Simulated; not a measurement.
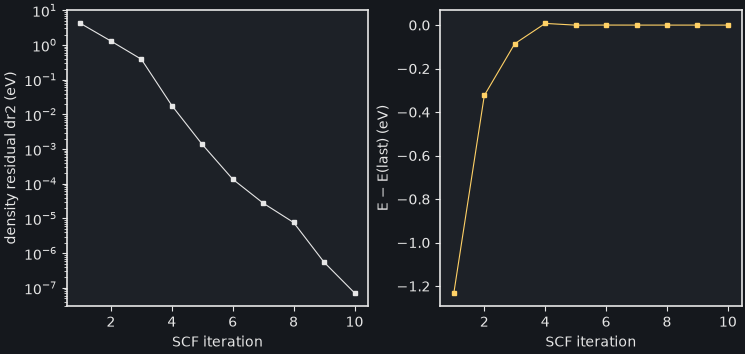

The plot shows the SCF iterations of a calculation: density residual dr2, Harris–Foulkes energy less its last value.

Sr₂TaGaO₆ (10 atoms in the cell), run with an electronic-structure code.

```
crystal:
  lattice:
    - [-2.8058281217, 2.8058281217, 4.0057447899]
    - [2.8058281217, -2.8058281217, 4.0057447899]
    - [2.8058281217, 2.8058281217, -4.0057447899]
  atoms:
    - { symbol: Sr, position: [0.75, 0.25, 0.5] }
    - { symbol: Sr, position: [0.25, 0.75, 0.5] }
    - { symbol: Ta, position: [0.5, 0.5, 0.0] }
    - { symbol: Ga, position: [0.0, 0.0, 0.0] }
    - { symbol: O, position: [0.2509783523, 0.2509783523, 0.0] }
    - { symbol: O, position: [0.7490216477, 0.7490216477, 0.0] }
    - { symbol: O, position: [0.2177295269, 0.2839200939, 0.5016496209] }
    - { symbol: O, position: [0.2839200939, 0.7822704731, 0.066190567] }
    - { symbol: O, position: [0.7822704731, 0.7160799061, 0.4983503791] }
    - { symbol: O, position: [0.7160799061, 0.2177295269, 0.933809433] }
basis:
  ecutwfc: 420
kpoints:
  mp_grid: { grid: [6, 6, 6] }
hamiltonian:
  xc: pbe
  hubbard: { sites: [{ species: Ta, l: d, u_eff: -5.0 }] }
scf:
  occupations: { method: gaussian, width: 0.02 }
  max_iter: 50
output:
  forces: true
  eigenvalues: true
  stress: true
```

Run as:
```bash
dft run input.yaml --threads 1 --pin off --max-ram 2560MiB --backend cpu --events-out ev --progress --plain --runs-dir out
```

Q: How did this run end?

A: The run converged; it took 10 iterations. The residual falls at every step.

Q: What is the residual at the start and at the end?

A: It starts near 4 and ends near 7 × 10⁻⁸ eV.

Q: Is anything amiss with this input?

A: The input holds a fault (an enormous or negative U). The SCF closed all the same, which doesn't make the results meaningful for the real system.

Cost: a run of the calculation behind this (10 atoms in its input) needed 26 s of wall time on one thread of Arm Neoverse V1, with a peak memory of 0.64 GiB. The host was shared, so the time is rough. The program was a development build.
